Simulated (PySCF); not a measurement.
# BLYP-D3M(BJ)/cc-pVTZ-F12 (density fitting with cc-pvdz-jkfit) run of SiH3Cl (chlorosilane)

Aim: the electrostatic solvation energy at fixed shape (IEF-PCM, pyridine) of SiH3Cl (chlorosilane) at BLYP-D3M(BJ)/cc-pVTZ-F12 (density fitting with cc-pvdz-jkfit), from 2 runs. Input form: a Python script.

The results are computed with PySCF 2.14.0.

1 further run of the same task is left out (set aside as unsound or not needed).

**Experimental background.**

From NIST CCCBDB, for the gas: dipole moment 1.31 D.

The results are compared with them further down.

## Step 1: The molecule

SiH3Cl: 5 atoms, total charge 0, spin state singlet. As SMILES, `[SiH3]Cl`. The coordinates come from a PBE0-D4/def2-TZVP relaxation.

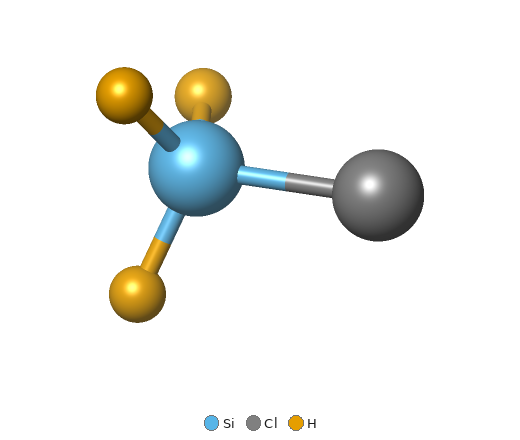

Viewed from a chosen angle; silicon blue, chlorine grey, hydrogen amber.

## Step 2: The charge distribution at BLYP-D3M(BJ)/cc-pVTZ-F12 (density fitting with cc-pvdz-jkfit)

Contents of run.py:

```python
import numpy
from pyscf import gto, scf, dft, lo

molecule = gto.Mole()
molecule.atom = '''
Si    -0.211649     0.035149    -0.058393
Cl     3.473884    -0.970374     0.623421
H     -1.796941    -0.922753     2.039203
H     -1.010437    -1.106813    -2.484801
H     -0.360560     2.825896    -0.197854
'''
molecule.spin = 0
molecule.max_memory = 1860
molecule.unit = 'bohr'
molecule.basis = 'cc-pvtz-f12'
molecule.charge = 0
molecule.verbose = 4
molecule.build()

mf = dft.RKS(molecule)
mf.xc = 'blyp'
mf = mf.density_fit(auxbasis='cc-pvdz-jkfit')
mf.disp = 'd3bjm'
mf.kernel()

energy = mf.e_tot
print(f'total energy: {energy:.8f} hartree')
mf.analyze()
quad = mf.quad_moment()
occ = mf.mo_coeff[:, mf.mo_occ > 0]
iaos = lo.vec_lowdin(lo.iao.iao(molecule, occ), mf.get_ovlp())
c = iaos.T @ mf.get_ovlp() @ occ
pop_iao, q_iao = scf.hf.mulliken_pop(lo.iao.reference_mol(molecule), (c * mf.mo_occ[mf.mo_occ > 0]) @ c.T, numpy.eye(c.shape[0]), verbose=0)
print('IAO charges', numpy.round(q_iao, 4))
```

Command:

```sh
$ OMP_NUM_THREADS=1 python run.py
```

Log:

```text
PySCF version 2.14.0

[... 93 lines left out ...]
MO #8   energy= -3.5060352982596   occ= 2
[... 18 lines left out ...]
MO #27  energy= 0.0656816331997794 occ= 0
[... 18 lines left out ...]
MO #46  energy= 0.394861795678421  occ= 0
[... 18 lines left out ...]
MO #65  energy= 0.814879928752926  occ= 0
[... 18 lines left out ...]
MO #84  energy= 1.31320872448713   occ= 0
[... 18 lines left out ...]
MO #103 energy= 1.83684629095942   occ= 0
[... 18 lines left out ...]
MO #122 energy= 2.66173943748105   occ= 0
[... 18 lines left out ...]
MO #141 energy= 4.31463932367458   occ= 0
[... 18 lines left out ...]
MO #160 energy= 7.66490249212622   occ= 0
[... 204 lines left out ...]
Dipole moment(X, Y, Z, Debye): -1.15362,  0.31485, -0.21359
[... 2 lines left out ...]
IAO charges [ 0.6836 -0.3133 -0.1234 -0.1234 -0.1234]
```

It took 11 s on 1 thread of Arm Neoverse V2, shared host; peak memory 0.58 GiB.

Atomic charges (e):

| atom | Mulliken | IAO |
| --- | --- | --- |
| Si1 | +1.017 | +0.684 |
| Cl2 | -0.367 | -0.313 |
| H3 | -0.217 | -0.123 |
| H4 | -0.217 | -0.123 |
| H5 | -0.217 | -0.123 |

## Step 3: Energy and one-electron properties at BLYP-D3M(BJ)/cc-pVTZ-F12 (density fitting with cc-pvdz-jkfit, IEF-PCM pyridine)

Contents of calc.py:

```python
import numpy
from pyscf import gto, scf, dft, lo, solvent

system = gto.M(
    atom='''
Si    -0.211649     0.035149    -0.058393
Cl     3.473884    -0.970374     0.623421
H     -1.796941    -0.922753     2.039203
H     -1.010437    -1.106813    -2.484801
H     -0.360560     2.825896    -0.197854
''',
    max_memory=1860,
    unit='bohr',
    verbose=4,
    basis='cc-pvtz-f12',
)

mf = dft.RKS(system)
mf.xc = 'blyp'
mf = mf.density_fit(auxbasis='cc-pvdz-jkfit')
mf = mf.PCM()
mf.with_solvent.method = 'IEF-PCM'
mf.with_solvent.eps = 12.978  # pyridine
mf.disp = 'd3bjm'
mf.kernel()

energy = mf.e_tot
print('Final energy', energy)
mf.analyze()
quad = mf.quad_moment()
occ = mf.mo_coeff[:, mf.mo_occ > 0]
iaos = lo.vec_lowdin(lo.iao.iao(system, occ), mf.get_ovlp())
c = iaos.T @ mf.get_ovlp() @ occ
pop_iao, q_iao = scf.hf.mulliken_pop(lo.iao.reference_mol(system), (c * mf.mo_occ[mf.mo_occ > 0]) @ c.T, numpy.eye(c.shape[0]), verbose=0)
print('IAO charges', numpy.round(q_iao, 4))
```

Command:

```sh
$ OMP_NUM_THREADS=1 python calc.py
```

Log:

```text
PySCF version 2.14.0

[... 98 lines left out ...]
Solvent Energy = -0.00129784868734084
[... 27 lines left out ...]
MO #11  energy= -0.752977197316735 occ= 2
[... 20 lines left out ...]
MO #32  energy= 0.161163492236464  occ= 0
[... 20 lines left out ...]
MO #53  energy= 0.524317904184699  occ= 0
[... 20 lines left out ...]
MO #74  energy= 1.03560790724263   occ= 0
[... 20 lines left out ...]
MO #95  energy= 1.61493113413911   occ= 0
[... 20 lines left out ...]
MO #116 energy= 2.34229060448096   occ= 0
[... 20 lines left out ...]
MO #137 energy= 3.35831136266781   occ= 0
[... 20 lines left out ...]
MO #158 energy= 7.51619046228018   occ= 0
[... 206 lines left out ...]
Dipole moment(X, Y, Z, Debye): -1.48321,  0.40475, -0.27468
[... 2 lines left out ...]
IAO charges [ 0.6868 -0.3292 -0.1192 -0.1192 -0.1192]
```

It took 25 s on 1 thread of Arm Neoverse V2, shared host; peak memory 0.64 GiB.

Atomic charges (e):

| atom | Mulliken | IAO |
| --- | --- | --- |
| Si1 | +1.051 | +0.687 |
| Cl2 | -0.398 | -0.329 |
| H3 | -0.218 | -0.119 |
| H4 | -0.218 | -0.119 |
| H5 | -0.218 | -0.119 |

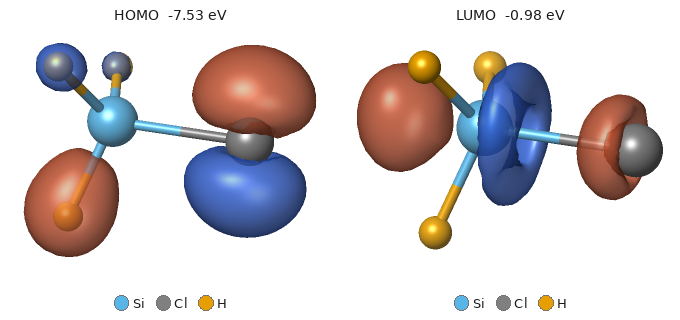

Frontier orbitals of this run, surfaces at ±0.2 Å^-3/2.

## Step 4: What came out

At BLYP-D3M(BJ)/cc-pVTZ-F12 (density fitting with cc-pvdz-jkfit):

| quantity | value |
| --- | --- |
| gas phase: total energy | -751.57848 Eh |
| gas phase: dipole moment | 1.21 D |
| gas phase: HOMO energy | -7.57 eV |
| gas phase: LUMO energy | -1.12 eV |
| gas phase: HOMO–LUMO gap | 6.45 eV |
| gas phase: dispersion energy | -23.65 kJ/mol |
| IEF-PCM, pyridine: total energy | -751.57958 Eh |
| IEF-PCM, pyridine: dipole moment | 1.56 D |
| IEF-PCM, pyridine: HOMO energy | -7.53 eV |
| IEF-PCM, pyridine: LUMO energy | -0.98 eV |
| IEF-PCM, pyridine: HOMO–LUMO gap | 6.55 eV |
| IEF-PCM, pyridine: dispersion energy | -23.65 kJ/mol |
| IEF-PCM, pyridine: solvent term in the energy | -3.4 kJ/mol |
| energy change from gas to solvent at fixed shape | -0.030 eV |

The solvent model (IEF-PCM, pyridine) lowers the energy by 0.03 eV (−2.9 kJ/mol) at the same shape. It holds the electrostatic part alone, without cavity or dispersion terms. At BLYP-D3M(BJ)/cc-pVTZ-F12: Experiment gives 1.31 D for the dipole moment (NIST CCCBDB), so the computed value is 0.10 D (7 %) too low. Mulliken charges (IEF-PCM, pyridine) run from -0.40 on Cl2 to +1.05 on Si1; they depend strongly on the basis.
